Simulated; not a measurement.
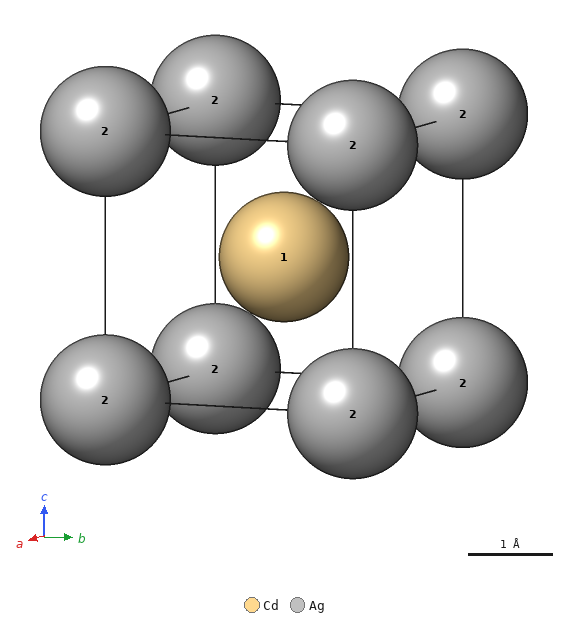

Figure 1. The structure (spheres-only view of the cell of the calculation, seen slightly off an axis; atoms are numbered from 1 in the order of the input). An atom can appear more than once, as a periodic image.

# Elastic-constant calculation of CdAg (part 1 of 2)

System: CdAg (Pm-3m, 2 atoms in the cell).
Method: DFT LDA, scalar-relativistic, plane waves, PAW, no spin polarisation.

The structure derives from an entry of the Crystallography Open Database. It belongs to a series of runs on one base structure; here: elastic constants, atoms relaxed. Figures and captions count atoms from 1; the log counts them from 0 in places.

Input file
```yaml
crystal:
  lattice:
    - [3.2367801677, 0.0, 0.0]
    - [0.0, 3.2367801677, 0.0]
    - [0.0, 0.0, 3.2367801677]
  atoms:
    - { symbol: Cd, position: [0.5, 0.5, 0.5] }
    - { symbol: Ag, position: [0.0, 0.0, 0.0] }
basis:
  ecutwfc: 420
kpoints:
  mp_grid: { grid: [14, 14, 14] }
hamiltonian:
  xc: lda
scf:
  occupations: { method: fermi_dirac, width: 0.15 }
output:
  forces: true
  stress: true
  eigenvalues: true
elastic:
  mode: relaxed_ion
  amplitude: 0.005
```

Launch command:
```bash
dft run input.yaml --threads 1 --pin off --max-ram 3072MiB --backend cpu --events-out ev --progress --plain --runs-dir out
```

Output
```
band count auto-derived: 25 (N_el = 39.0; filled up to band 20; 24 by the electrons, moments and atoms)
Engine: dft, aarch64-unknown-linux-gnu
Pseudopotentials: kind: paw
Pseudopotential: Cd, paw, valence charge 20, recommended cutoff 420 eV (normal), Cd.paw
Pseudopotential: Ag, paw, valence charge 19, recommended cutoff 420 eV (normal), Ag.paw
Functional definition: SPW92
  exchange = slater_x
  correlation = pw_c
Crystal: 2 atoms, lattice volume = 33.911 Å³
Basis set: ecut = 420 eV, 691 PW (Γ)
Bands: 25, of which v1, the nominal top of the filled ones, is band 20 counted from 1 (19 counted from 0)
Symmetry: 48 space group operations
Space group: Pm-3m (ITA 221), of the structure as read, at distance tolerance 3.2e-5 Å
k-points: 120 of 2744
Non-local potential: Cd, projectors of the file, l = 0: 3, l = 1: 2, l = 2: 2, l = 3: 1
Non-local potential: Ag, projectors of the file, l = 0: 3, l = 1: 2, l = 2: 2, l = 3: 1
PAW form: soft (Blöchl's): semilocal exchange-correlation on the pseudo side does not see the compensation charge
PAW frozen core: Cd, regenerated for the run's functional, and the local potential with it (the file was generated under x = pbe(κ = 0.804, μ = 0.2195149727645171), c = pbe(β = 0.06672455060314922))
PAW frozen core: Ag, regenerated for the run's functional, and the local potential with it (the file was generated under x = pbe(κ = 0.804, μ = 0.2195149727645171), c = pbe(β = 0.06672455060314922))
PAW one-centre angular grid: Cd, 590 points (default); XC on 64 Gauss nodes
PAW one-centre angular grid: Ag, 590 points (default); XC on 64 Gauss nodes
Initial density: superposition of atomic densities (neutral atoms: chi_scale 0, normalization atom), corrected by the library's trained network
Initial wavefunctions: pseudopotential atomic-orbital guess
Functional: x = slater, c = lda
SCF iter   1: F=—  HF=-15576.225452 eV  |F-HF|=—  |Δ(HF+E_count)|=         —  Δρ=1.15e-2  dr2=3.06e-2  ethr=1.77e-3  ⟨swp⟩=5.2  Hψ=11528  notcnv=0
preconditioner: auto → Kerker (q_TF=auto, 2.793 Å⁻¹)  [metal: Δε(μ)=0.091 eV  Ē_g=14.472 eV  σ=0.150 eV  W_gap=0.15  n_scr=18 (ndim 8)  ℏωp=30.6 eV  f_vac=0.000  D(μ)=0.45/eV (n_scr^D=0)]
SCF iter   2: F=—  HF=-15576.216623 eV  |F-HF|=—  |Δ(HF+E_count)|=   8.83e-3  Δρ=3.97e-3  dr2=2.44e-3  ethr=7.84e-5  ⟨swp⟩=2.5  Hψ=5845  notcnv=0
SCF iter   3: F=—  HF=-15576.216029 eV  |F-HF|=—  |Δ(HF+E_count)|=   5.93e-4  Δρ=1.40e-3  dr2=1.70e-4  ethr=6.25e-6  ⟨swp⟩=2.1  Hψ=3694  notcnv=0
SCF iter   4: F=—  HF=-15576.216030 eV  |F-HF|=—  |Δ(HF+E_count)|=   1.10e-6  Δρ=1.99e-4  dr2=8.55e-6  ethr=4.37e-7  ⟨swp⟩=2.1  Hψ=5113  notcnv=0  defer=1
SCF iter   5: F=—  HF=-15576.216031 eV  |F-HF|=—  |Δ(HF+E_count)|=   6.61e-7  Δρ=6.12e-5  dr2=1.02e-6  ethr=2.19e-8  ⟨swp⟩=2.9  Hψ=5236  notcnv=0  defer=1
SCF iter   6: F=—  HF=-15576.216035 eV  |F-HF|=—  |Δ(HF+E_count)|=   4.40e-6  Δρ=1.67e-5  dr2=5.84e-8  ethr=2.62e-9  ⟨swp⟩=2.0  Hψ=3464  notcnv=0  defer=1
SCF iter   7: F=—  HF=-15576.216035 eV  |F-HF|=—  |Δ(HF+E_count)|=   5.98e-9  Δρ=2.18e-6  dr2=1.19e-9  ethr=1.50e-10  ⟨swp⟩=3.0  Hψ=5308  notcnv=0  defer=1
SCF iter   8: F=—  HF=-15576.216035 eV  |F-HF|=—  |Δ(HF+E_count)|=  2.93e-10  Δρ=2.72e-7  dr2=2.89e-11  ethr=3.05e-12  ⟨swp⟩=2.1  Hψ=4001  notcnv=0  defer=1
SCF iter   9: F=—  HF=-15576.216035 eV  |F-HF|=—  |Δ(HF+E_count)|=  1.27e-11  Δρ=7.64e-8  dr2=3.09e-12  ethr=7.42e-14 (applied; sched 1.00e-12)  ⟨swp⟩=2.2  Hψ=4315  notcnv=0  defer=57
SCF iter  10: F=-15576.216035 eV  HF=-15576.216035 eV  |F-HF|=1.82e-12  |Δ(HF+E_count)|=  5.46e-12  Δρ=2.04e-8  dr2=8.87e-14  ethr=1.00e-12  ⟨swp⟩=4.3  Hψ=11764  notcnv=0
SCF 1 converged in 10 iterations: F = -15576.216035 eV  dr2 = 8.87e-14
  greatest PAW one-centre occupation: 1.002 electrons in one spin orbital (limit 2), on the Ag atom at site 1 (counted from 0), in its partial waves of l = 0
Crystal: 2 atoms, lattice volume = 33.572 Å³
Basis set: ecut = 420 eV, 667 PW (Γ)
Symmetry: 16 space group operations
k-points: 288 of 2744
Initial density: handed on by an earlier stage of this run
Initial wavefunctions: those handed on with the density
iter 1 solved again at ethr=1.47e-6 eV; its pass at ethr=3.10e-3 eV (dr2=5.72e-4 eV) is discarded
SCF iter   1: F=—  HF=-15576.208405 eV  |F-HF|=—  |Δ(HF+E_count)|=         —  Δρ=1.12e-3  dr2=4.95e-4  ethr=1.47e-6  ⟨swp⟩=1.8  Hψ=35381  notcnv=0  defer=17
preconditioner: auto → Kerker (q_TF=auto, 2.797 Å⁻¹)  [metal: Δε(μ)=0.037 eV  Ē_g=14.634 eV  σ=0.150 eV  W_gap=0.06  n_scr=18 (ndim 8)  ℏωp=30.7 eV  f_vac=0.000  D(μ)=0.45/eV (n_scr^D=0)]
SCF iter   2: F=—  HF=-15576.208290 eV  |F-HF|=—  |Δ(HF+E_count)|=   1.15e-4  Δρ=4.94e-4  dr2=7.65e-5  ethr=1.27e-6  ⟨swp⟩=2.0  Hψ=8236  notcnv=0  defer=17
SCF iter   3: F=—  HF=-15576.208265 eV  |F-HF|=—  |Δ(HF+E_count)|=   2.53e-5  Δρ=2.00e-4  dr2=1.09e-5  ethr=1.96e-7  ⟨swp⟩=1.2  Hψ=7133  notcnv=0  defer=17
SCF iter   4: F=—  HF=-15576.208251 eV  |F-HF|=—  |Δ(HF+E_count)|=   1.43e-5  Δρ=3.91e-5  dr2=3.45e-7  ethr=2.80e-8  ⟨swp⟩=2.4  Hψ=11380  notcnv=0  defer=17
SCF iter   5: F=—  HF=-15576.208256 eV  |F-HF|=—  |Δ(HF+E_count)|=   5.09e-6  Δρ=9.32e-6  dr2=3.48e-8  ethr=8.85e-10  ⟨swp⟩=2.1  Hψ=11417  notcnv=0  defer=17
SCF iter   6: F=—  HF=-15576.208256 eV  |F-HF|=—  |Δ(HF+E_count)|=   8.09e-9  Δρ=3.41e-6  dr2=2.83e-9  ethr=8.92e-11  ⟨swp⟩=2.6  Hψ=10507  notcnv=0  defer=17
SCF iter   7: F=—  HF=-15576.208256 eV  |F-HF|=—  |Δ(HF+E_count)|=  9.59e-10  Δρ=1.08e-6  dr2=4.30e-10  ethr=7.25e-12  ⟨swp⟩=2.0  Hψ=10744  notcnv=0  defer=17
SCF iter   8: F=—  HF=-15576.208256 eV  |F-HF|=—  |Δ(HF+E_count)|=  1.09e-10  Δρ=1.87e-7  dr2=1.28e-11  ethr=1.10e-12  ⟨swp⟩=2.3  Hψ=9847  notcnv=0  defer=17
SCF iter   9: F=—  HF=-15576.208256 eV  |F-HF|=—  |Δ(HF+E_count)|=  1.82e-12  Δρ=3.78e-8  dr2=5.20e-13  ethr=3.28e-14 (applied; sched 1.00e-12)  ⟨swp⟩=2.0  Hψ=9807  notcnv=0  defer=135
SCF iter  10: F=-15576.208256 eV  HF=-15576.208256 eV  |F-HF|=1.82e-12  |Δ(HF+E_count)|=  1.82e-12  Δρ=8.43e-9  dr2=3.15e-14  ethr=1.00e-12  ⟨swp⟩=4.0  Hψ=22271  notcnv=0
SCF 2 converged in 10 iterations: F = -15576.208256 eV  dr2 = 3.15e-14
Crystal: 2 atoms, lattice volume = 34.250 Å³
iter 1 solved again at ethr=2.18e-10 eV; its pass at ethr=3.10e-3 eV (dr2=8.50e-8 eV) is discarded
SCF iter   1: F=—  HF=-15576.221048 eV  |F-HF|=—  |Δ(HF+E_count)|=         —  Δρ=3.60e-5  dr2=8.56e-8  ethr=2.18e-10  ⟨swp⟩=2.9  Hψ=35068  notcnv=0  defer=11
preconditioner: auto → Kerker (q_TF=auto, 2.788 Å⁻¹)  [metal: Δε(μ)=0.015 eV  Ē_g=14.469 eV  σ=0.150 eV  W_gap=0.03  n_scr=18 (ndim 8)  ℏωp=30.4 eV  f_vac=0.000  D(μ)=0.46/eV (n_scr^D=0)]
SCF iter   2: F=—  HF=-15576.221048 eV  |F-HF|=—  |Δ(HF+E_count)|=   1.12e-7  Δρ=1.91e-5  dr2=2.63e-8  ethr=2.18e-10  ⟨swp⟩=1.0  Hψ=7069  notcnv=0  defer=11
SCF iter   3: F=—  HF=-15576.221048 eV  |F-HF|=—  |Δ(HF+E_count)|=   3.96e-8  Δρ=2.33e-6  dr2=2.11e-9  ethr=6.73e-11  ⟨swp⟩=1.0  Hψ=7091  notcnv=0  defer=11
SCF iter   4: F=—  HF=-15576.221048 eV  |F-HF|=—  |Δ(HF+E_count)|=  5.84e-10  Δρ=1.17e-6  dr2=2.19e-10  ethr=5.42e-12  ⟨swp⟩=2.1  Hψ=8879  notcnv=0  defer=11
SCF iter   5: F=—  HF=-15576.221048 eV  |F-HF|=—  |Δ(HF+E_count)|=  6.37e-11  Δρ=2.67e-7  dr2=2.35e-11  ethr=5.62e-13 (applied; sched 1.00e-12)  ⟨swp⟩=2.1  Hψ=11218  notcnv=0  defer=15
SCF iter   6: F=—  HF=-15576.221048 eV  |F-HF|=—  |Δ(HF+E_count)|=  5.46e-12  Δρ=9.82e-8  dr2=1.50e-12  ethr=6.04e-14 (applied; sched 1.00e-12)  ⟨swp⟩=2.1  Hψ=10240  notcnv=0  defer=133
SCF iter   7: F=-15576.221048 eV  HF=-15576.221048 eV  |F-HF|=0.00e0  |Δ(HF+E_count)|=  1.82e-12  Δρ=1.40e-8  dr2=4.99e-14  ethr=1.00e-12  ⟨swp⟩=3.0  Hψ=26110  notcnv=0
SCF 3 converged in 7 iterations: F = -15576.221048 eV  dr2 = 4.99e-14
Crystal: 2 atoms, lattice volume = 34.080 Å³
SCF iter   1: F=—  HF=-15576.218871 eV  |F-HF|=—  |Δ(HF+E_count)|=         —  Δρ=6.35e-6  dr2=2.91e-10  ethr=1.00e-12  ⟨swp⟩=8.1  Hψ=43347  notcnv=0  defer=3
preconditioner: auto → Kerker (q_TF=auto, 2.790 Å⁻¹)  [metal: Δε(μ)=0.009 eV  Ē_g=14.511 eV  σ=0.150 eV  W_gap=0.02  n_scr=18 (ndim 8)  ℏωp=30.5 eV  f_vac=0.000  D(μ)=0.46/eV (n_scr^D=0)]
SCF iter   2: F=—  HF=-15576.218871 eV  |F-HF|=—  |Δ(HF+E_count)|=   5.58e-9  Δρ=3.23e-6  dr2=7.58e-11  ethr=7.46e-13 (applied; sched 1.00e-12)  ⟨swp⟩=1.0  Hψ=9506  notcnv=0  defer=4
SCF iter   3: F=—  HF=-15576.218871 eV  |F-HF|=—  |Δ(HF+E_count)|=   1.95e-9  Δρ=2.55e-8  dr2=1.67e-13  ethr=1.94e-13 (applied; sched 1.00e-12)  ⟨swp⟩=1.0  Hψ=7084  notcnv=0  defer=104
SCF iter   4: F=-15576.218871 eV  HF=-15576.218871 eV  |F-HF|=0.00e0  |Δ(HF+E_count)|=  1.82e-12  Δρ=1.33e-8  dr2=4.40e-14  ethr=1.00e-12  ⟨swp⟩=3.3  Hψ=19531  notcnv=0
SCF 4 converged in 4 iterations: F = -15576.218871 eV  dr2 = 4.40e-14
Crystal: 2 atoms, lattice volume = 33.741 Å³
SCF iter   1: F=—  HF=-15576.212508 eV  |F-HF|=—  |Δ(HF+E_count)|=         —  Δρ=5.30e-6  dr2=2.03e-10  ethr=1.00e-12  ⟨swp⟩=7.9  Hψ=43067  notcnv=0  defer=2
preconditioner: auto → Kerker (q_TF=auto, 2.795 Å⁻¹)  [metal: Δε(μ)=0.051 eV  Ē_g=14.598 eV  σ=0.150 eV  W_gap=0.08  n_scr=18 (ndim 8)  ℏωp=30.7 eV  f_vac=0.000  D(μ)=0.45/eV (n_scr^D=0)]
SCF iter   2: F=—  HF=-15576.212508 eV  |F-HF|=—  |Δ(HF+E_count)|=   3.84e-9  Δρ=2.69e-6  dr2=5.17e-11  ethr=5.20e-13 (applied; sched 1.00e-12)  ⟨swp⟩=1.0  Hψ=9506  notcnv=0  defer=2
SCF iter   3: F=—  HF=-15576.212508 eV  |F-HF|=—  |Δ(HF+E_count)|=   1.34e-9  Δρ=5.78e-8  dr2=3.86e-13  ethr=1.33e-13 (applied; sched 1.00e-12)  ⟨swp⟩=1.0  Hψ=7061  notcnv=0  defer=129
SCF iter   4: F=-15576.212508 eV  HF=-15576.212508 eV  |F-HF|=0.00e0  |Δ(HF+E_count)|=    0.00e0  Δρ=1.32e-8  dr2=5.24e-14  ethr=1.00e-12  ⟨swp⟩=4.0  Hψ=20858  notcnv=0
SCF 5 converged in 4 iterations: F = -15576.212508 eV  dr2 = 5.24e-14
Crystal: 2 atoms, lattice volume = 33.910 Å³
Symmetry: 8 space group operations
k-points: 456 of 2744
iter 1 solved again at ethr=2.87e-8 eV; its pass at ethr=3.10e-3 eV (dr2=1.12e-5 eV) is discarded
SCF iter   1: F=—  HF=-15576.215252 eV  |F-HF|=—  |Δ(HF+E_count)|=         —  Δρ=3.11e-4  dr2=1.06e-5  ethr=2.87e-8  ⟨swp⟩=2.6  Hψ=62501  notcnv=0  defer=26
preconditioner: auto → Kerker (q_TF=auto, 2.793 Å⁻¹)  [metal: Δε(μ)=0.028 eV  Ē_g=14.555 eV  σ=0.150 eV  W_gap=0.05  n_scr=18 (ndim 8)  ℏωp=30.6 eV  f_vac=0.000  D(μ)=0.45/eV (n_scr^D=0)]
SCF iter   2: F=—  HF=-15576.215258 eV  |F-HF|=—  |Δ(HF+E_count)|=   6.54e-6  Δρ=1.77e-4  dr2=3.68e-6  ethr=2.71e-8  ⟨swp⟩=1.0  Hψ=11192  notcnv=0  defer=26
SCF iter   3: F=—  HF=-15576.215244 eV  |F-HF|=—  |Δ(HF+E_count)|=   1.41e-5  Δρ=1.76e-5  dr2=7.19e-8  ethr=9.43e-9  ⟨swp⟩=2.0  Hψ=12646  notcnv=0  defer=26
SCF iter   4: F=—  HF=-15576.215244 eV  |F-HF|=—  |Δ(HF+E_count)|=  8.73e-11  Δρ=3.78e-6  dr2=4.49e-9  ethr=1.84e-10  ⟨swp⟩=2.5  Hψ=16231  notcnv=0  defer=26
SCF iter   5: F=—  HF=-15576.215244 eV  |F-HF|=—  |Δ(HF+E_count)|=   1.26e-9  Δρ=1.83e-6  dr2=8.94e-10  ethr=1.15e-11  ⟨swp⟩=2.0  Hψ=17805  notcnv=0  defer=26
SCF iter   6: F=—  HF=-15576.215244 eV  |F-HF|=—  |Δ(HF+E_count)|=  2.78e-10  Δρ=2.86e-7  dr2=1.30e-11  ethr=2.29e-12  ⟨swp⟩=2.0  Hψ=17787  notcnv=0  defer=26
SCF iter   7: F=—  HF=-15576.215244 eV  |F-HF|=—  |Δ(HF+E_count)|=    0.00e0  Δρ=6.23e-8  dr2=5.96e-13  ethr=3.33e-14 (applied; sched 1.00e-12)  ⟨swp⟩=2.6  Hψ=18310  notcnv=0  defer=206
SCF iter   8: F=-15576.215244 eV  HF=-15576.215244 eV  |F-HF|=3.64e-12  |Δ(HF+E_count)|=    0.00e0  Δρ=2.10e-8  dr2=8.36e-14  ethr=1.00e-12  ⟨swp⟩=4.0  Hψ=35915  notcnv=0
SCF 6 converged in 8 iterations: F = -15576.215244 eV  dr2 = 8.36e-14
iter 1 solved again at ethr=8.31e-11 eV; its pass at ethr=3.10e-3 eV (dr2=3.24e-8 eV) is discarded
```

The LDA elastic-constant run behind this (2 atoms in its input) took 91 s on one thread of Arm Neoverse V2, with a peak memory of 0.57 GiB. The host was shared with other jobs. The program was a development build.
